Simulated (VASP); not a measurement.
# Band structure of Cu

Copper (Cu) in the cubic space group Fm3̄m, a = 3.518 Å. The bands below were calculated in VASP with the LDA functional (13 × 13 × 13 k-points). Zero is the Fermi level.

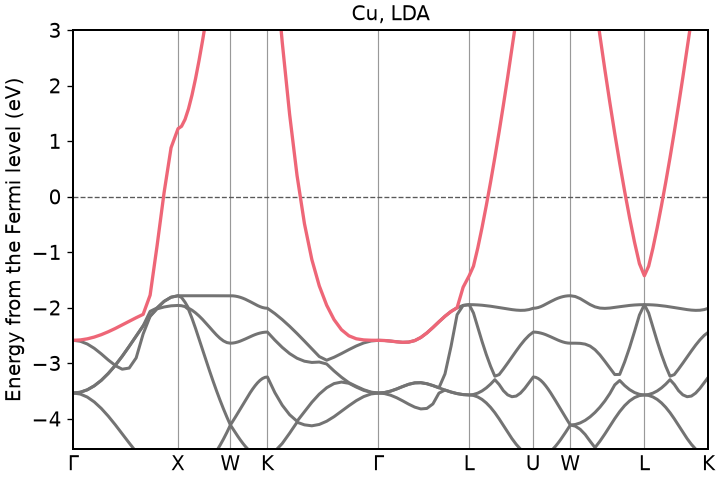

There is no gap: one band passes through the Fermi level on the path. It runs from −2.62 eV between Γ and L (about 27 % of the way from Γ) to 6.31 eV at W.

Measured cost: 12 s on 2 MPI ranks of AMD EPYC 7R43 (Zen 3), shared host (VASP, SCF and bands, LDA, Cu, 1 atom, k-mesh 13×13×13, cutoff 400 eV).
